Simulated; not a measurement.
# V_O (site 2) in HfO2 (P2_1/c), charge −1, part 2 of 2

Wanted: the geometry of V_O (site 2) at charge −1 in HfO2 (P2_1/c), and the states that it brings. We take a cell of 96 host atoms with 1 O taken out.

Plane-wave PAW DFT, r2SCAN and PBEsol; relaxation and single points of a defect supercell at fixed charge in a uniform background.

So far: The starting structure; Geometry, r2SCAN.

### Step 3. Single point

Level of this step: plane-wave PAW DFT, r2SCAN; single point of a charged defect supercell on the structure relaxed with r2SCAN; PAW set soft_1.

Defect states can disperse in a cell of this size, so the energy is taken again at a 2×2×2 shifted mesh, on the relaxed structure. This run also reports how far each state near the gap is spread, and the spin density at the nuclei.

The sampling is now a 2×2×2 shifted mesh.

qm1_M1.point/input.yaml

```yaml
crystal:
  checkpoint: "../qm1_M1.relax.run"
  host: checkpoint
total_charge: -1
basis:
  ecutwfc: 500
  xc_grid: 2
hamiltonian:
  xc: r2scan
  pseudopotentials: { kind: paw, paw: { folder: soft_1 } }
kpoints:
  mp_grid: { grid: [2, 2, 2], shift: [0.5, 0.5, 0.5] }
magnetization:
  spin_polarized: true
  initial_magnetization: 1
  spin_locking: { lock_magnetization: hard }
scf:
  occupations: { method: fermi_dirac, width: 0.01 }
  max_iter: 100
output:
  forces: true
  eigenvalues: true
  charged_corrections:
    epsilon: [[5.04, 0.0, 0.14], [0.0, 5.06, 0.0], [0.14, 0.0, 4.74]]
    static_epsilon: [[21.35, 0.0, 1.58], [0.0, 19.46, 0.0], [1.58, 0.0, 15.71]]
    defect_position: [0.723998, 0.371186, 0.489211]
  eigenstates: { localisation: true }
  populations: true
  efg: {}
checkpoint:
  read: "../qm1_M1.relax.run"
  write: "../qm1_M1.point.run"
  compress: false
  write_wavefunctions: false
  write_every: 100000
```

The run is started by

```bash
$ dft run input.yaml --threads 32 --pin off --max-ram 56524MiB --backend cuda --events-out ev --progress --plain --runs-dir out --max-vram 78GiB
```

What it wrote:

```text
[...]
crystal.checkpoint: the structure is that of <dir>, a `relax` run, at its step 10: its result, under r2scan at a charge of -1 e; 95 atoms read, 0 with a starting moment; crystal.structure_sha256 for t [...]
Hf: output.efg is read without spin–orbit coupling, which moves field gradients at and beside such atoms by some per cent and up to a factor of two; PAW files take it under magnetization.noncollinear  [...]
[...]
Crystal: 95 atoms, lattice volume = 1107.655 Å³
Basis set: ecut = 500 eV, 28081 PW (Γ), exchange–correlation on 150×160×160 points (8 copies of the dense FFT grid, shifted against one another)
[...]
k-points: 4 of 8 (time reversal used)
[...]
SCF iter   1: F=—  HF=-539479.440732 eV  |F-HF|=—  |Δ(HF+E_count)|=         —  Δρ=4.47e-5 (↑4.47e-5 ↓2.26e-5)  dr2=3.71e-5  dr2_τ=6.91e-7  dr2_m=4.35e-6  M=1.000 μB ∫|m|=1.100 μB  β_m=1.20  ethr=2.77e [...]
[...]
SCF 1 converged in 7 iterations: F = -539479.447477 eV  dr2 = 2.60e-8
[...]
SCF converged after 7 iterations
[...]
--- Löwdin populations: 95 sites ---
[...]
spilling = 0.002788 (of n_electrons = 1211.000000)
[...]
```

Elapsed: 17 s, on 1 × NVIDIA GB200 with 32 threads of Arm Neoverse V2, shared host; peak memory 5.1 GiB.

Under r2SCAN at a 2×2×2 shifted mesh the largest force component on this structure is 0.02 eV/Å.

States next to the filling edge at the first k-point, on the run's own zero (eigenstates.tsv). The participation number counts the atoms that a state is spread over, of 95; bands count from 0.

| spin | band | energy (eV) | occupation | participation | largest share on | share |
| --- | --- | --- | --- | --- | --- | --- |
| down | 599 | 12.069 | 1.00 | 42.4 | O58 | 0.06 |
| down | 600 | 12.124 | 1.00 | 62.5 | O59 | 0.03 |
| down | 601 | 12.183 | 1.00 | 40.5 | O70 | 0.04 |
| down | 602 | 12.384 | 1.00 | 34.2 | O36 | 0.06 |
| down | 603 | 12.415 | 1.00 | 37.7 | O59 | 0.05 |
| down | 604 | 15.042 | 1.00 | 7.9 | Hf50 | 0.20 |
| down | 605 | 17.184 | 0.00 | 38.1 | Hf49 | 0.08 |
| down | 606 | 17.280 | 0.00 | 52.4 | Hf50 | 0.06 |
| down | 607 | 17.443 | 0.00 | 42.1 | Hf49 | 0.07 |
| down | 608 | 17.481 | 0.00 | 63.0 | Hf40 | 0.04 |
| down | 609 | 17.615 | 0.00 | 58.7 | Hf60 | 0.04 |
| up | 600 | 12.121 | 1.00 | 62.2 | O59 | 0.03 |
| up | 601 | 12.179 | 1.00 | 40.7 | O70 | 0.04 |
| up | 602 | 12.378 | 1.00 | 32.8 | O36 | 0.06 |
| up | 603 | 12.410 | 1.00 | 35.4 | O59 | 0.05 |
| up | 604 | 14.772 | 1.00 | 8.2 | Hf50 | 0.20 |
| up | 605 | 16.552 | 1.00 | 10.4 | Hf50 | 0.20 |
| up | 606 | 17.204 | 0.00 | 42.2 | Hf87 | 0.07 |
| up | 607 | 17.357 | 0.00 | 58.9 | Hf51 | 0.04 |
| up | 608 | 17.465 | 0.00 | 65.9 | Hf40 | 0.03 |
| up | 609 | 17.593 | 0.00 | 59.5 | Hf60 | 0.04 |
| up | 610 | 17.627 | 0.00 | 55.0 | Hf74 | 0.05 |

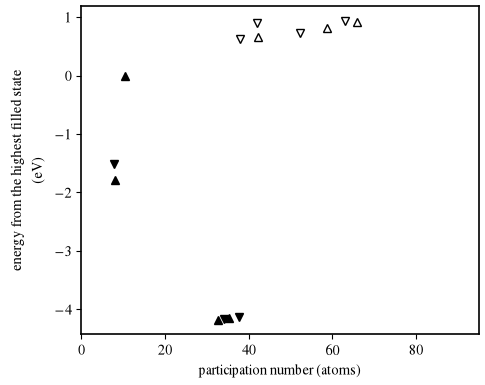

States next to the filling edge at the first k-point: energy against spread. Filled marks are occupied, open marks empty; triangles up and down are the spins.

Under r2SCAN at the first k-point of a 2×2×2 shifted mesh, the highest filled state is spin up, spread over 10 of 95 atoms, and the lowest empty one, 0.63 eV above it, is spin down, spread over 38 of 95 atoms.

The largest moments in the atoms' spheres: Hf50 0.08, Hf49 0.07, Hf62 0.03, Hf87 0.02, O66 0.02, O58 0.02 μB.

Isotropic hyperfine couplings from the contact spin densities (Fermi contact term with core polarisation, no dipolar part), the largest:

| atom | isotope | distance from the centre (Å) | contact spin density (e/Å³) | A (MHz) |
| --- | --- | --- | --- | --- |
| Hf87 | 177Hf | 2.23 | 1.87 | 50.2 |
| Hf49 | 177Hf | 2.05 | -0.906 | -24.4 |
| Hf63 | 177Hf | 3.97 | 0.671 | 18.0 |
| Hf50 | 177Hf | 2.06 | -0.671 | -18.0 |
| Hf62 | 177Hf | 2.20 | -0.480 | -12.9 |
| O92 | 17O | 4.27 | 0.0862 | -7.7 |
| O66 | 17O | 2.60 | 0.0828 | -7.4 |
| O58 | 17O | 3.33 | 0.0767 | -6.9 |
| Hf75 | 177Hf | 4.31 | 0.216 | 5.8 |
| Hf51 | 177Hf | 4.24 | 0.188 | 5.0 |

### Step 4. Single point, PBEsol

PBEsol on the same structure is run to see how far the result rests on the functional, though not on the errors that semilocal functionals share; the sampling changes too, to one point at (¼, ¼, ¼), so differences hold both changes.

The sampling is now one point at (¼, ¼, ¼).

qm1_M1.pbesol/input.yaml

```yaml
crystal:
  checkpoint: "../qm1_M1.relax.run"
  host: checkpoint
total_charge: -1
basis:
  ecutwfc: 420
  xc_grid: 2
hamiltonian:
  xc: pbesol
  pseudopotentials: { kind: paw, paw: { folder: soft_1 }, xc_functional: pbe }
kpoints:
  mp_grid: { grid: [1, 1, 1], shift: [0.25, 0.25, 0.25] }
magnetization:
  spin_polarized: true
  initial_magnetization: 1
  spin_locking: { lock_magnetization: hard }
scf:
  occupations: { method: fermi_dirac, width: 0.01 }
  max_iter: 100
output:
  forces: true
  eigenvalues: true
  charged_corrections:
    epsilon: [[5.04, 0.0, 0.14], [0.0, 5.06, 0.0], [0.14, 0.0, 4.74]]
    static_epsilon: [[21.35, 0.0, 1.58], [0.0, 19.46, 0.0], [1.58, 0.0, 15.71]]
    defect_position: [0.723998, 0.371186, 0.489211]
checkpoint:
  write: "../qm1_M1.pbesol.run"
  compress: false
  write_wavefunctions: false
  write_every: 100000
```

What it wrote:

```text
[...]
Crystal: 95 atoms, lattice volume = 1107.655 Å³
Basis set: ecut = 420 eV, 21675 PW (Γ), exchange–correlation on 144×144×144 points (8 copies of the dense FFT grid, shifted against one another)
Bands: 728, of which v1, the nominal top of the filled ones, is band 606 counted from 1 (605 counted from 0)
[...]
SCF iter   2: F=—  HF=-534662.075909 eV  |F-HF|=—  |Δ(HF+E_count)|=    1.48e1  Δρ=2.80e-2 (↑2.78e-2 ↓2.80e-2)  dr2=3.39e1  dr2_m=3.08e-2  M=1.000 μB ∫|m|=1.054 μB  β_m=0.48  ethr=3.10e-3  ⟨swp⟩=3.0  H [...]
[...]
SCF iter   5: F=—  HF=-534652.666273 eV  |F-HF|=—  |Δ(HF+E_count)|=   2.28e-1  Δρ=1.68e-3 (↑1.65e-3 ↓1.68e-3)  dr2=1.48e-1  dr2_m=6.11e-5  M=1.000 μB ∫|m|=1.060 μB  β_m=0.71  ethr=4.84e-5  ⟨swp⟩=2.0   [...]
SCF iter   6: F=—  HF=-534652.611511 eV  |F-HF|=—  |Δ(HF+E_count)|=   5.48e-2  Δρ=4.23e-4 (↑3.81e-4 ↓4.23e-4)  dr2=7.16e-3  dr2_m=6.72e-5  M=1.000 μB ∫|m|=1.064 μB  β_m=0.75  ethr=1.22e-5  ⟨swp⟩=3.5   [...]
[...]
SCF 1 converged in 14 iterations: F = -534652.625913 eV  dr2 = 9.16e-9
[...]
SCF converged after 14 iterations
[...]
```

It took 3.8 s on 1 × NVIDIA GB200 with 32 threads; peak memory 1.5 GiB; 14 s of CPU time.

Under PBEsol at one point at (¼, ¼, ¼) the largest force component on this structure is 0.22 eV/Å, so it isn't at rest in these settings. Filled and empty levels lie 0.34 eV apart, against 0.63 eV under r2SCAN at the same k-points.

The largest moments in the atoms' spheres: Hf50 0.08, Hf49 0.07, Hf62 0.04, O66 0.02, Hf87 0.02, O58 0.01 μB.

From the caveats of place-levels on the r2SCAN run of this state at a 2×2×2 shifted mesh, each cut to its opening words:

- charge −1 (1 μB): flagged: stability check not made

### Step 5. Summary of results

```
charge                                                                 : −1
total moment                                                           : 1.00 μB, locked in the input
energy gained in the first finished relaxation of this state as set up : 2.44 eV, from the randomly displaced start
largest displacement from the ideal sites (r2SCAN)                     : 0.11 Å
atoms nearest to the centre (r2SCAN)                                   : Hf 2.05, Hf 2.06, Hf 2.20, Hf 2.23, O 2.53, O 2.60, O 2.60, O 2.64 Å
correction by place-levels, image charge and alignment (r2SCAN)        : 0.17 eV
highest filled state at the first k-point                              : spin up, spread over 10 of 95 atoms
lowest empty state at the first k-point                                : 0.63 eV above it, spin down, spread over 38 of 95 atoms
largest contact hyperfine coupling                                     : 50 MHz (177Hf, Hf87)
```

In words: At charge −1 the cell relaxes by 2.44 eV from its start (a figure that depends in part on that start) in its first finished relaxation; after the last one (r2SCAN) atoms stand up to 0.11 Å from the ideal sites; at the first k-point the highest filled state is spread over 10 of 95 atoms and the lowest empty one lies 0.63 eV above it. place-levels (r2SCAN) holds charge −1 at 1 μB, and puts (0/−1) at 4.46 eV above the valence top, with a gap of 4.60 eV. The energy fell by 2.436 eV from the randomly displaced start; against the sites as typed, Hf50 ends farthest off, by 0.11 Å, once the mean shift is taken out. Against a neutral run at the same places, place-levels reads the difference in charge as narrow (1.32 Å where it is widest against the cell, wide from 1.75 Å); the carrier so read can be that of either run. Keep in mind: r2SCAN makes the gap too small and tends to spread out bound carriers; spin–orbit coupling, which can matter with heavy atoms, is left out.

[Logs are printed without paths, hosts, clocks, repeated set-up lines and the standing remarks that a program may print on its own settings, such as how far it seeks lower states.]

[Hosts, paths, dates, database ids (printed as entryN), source tags and the programs' standing remarks are cut or masked in the printed files.]

[A defect's name tells the site on which it was built; relaxed atoms can leave that site.]

[For some hosts the program warned that the k-mesh of the response run may be too coarse for force constants and the static dielectric constant; such warnings are not shown here.]
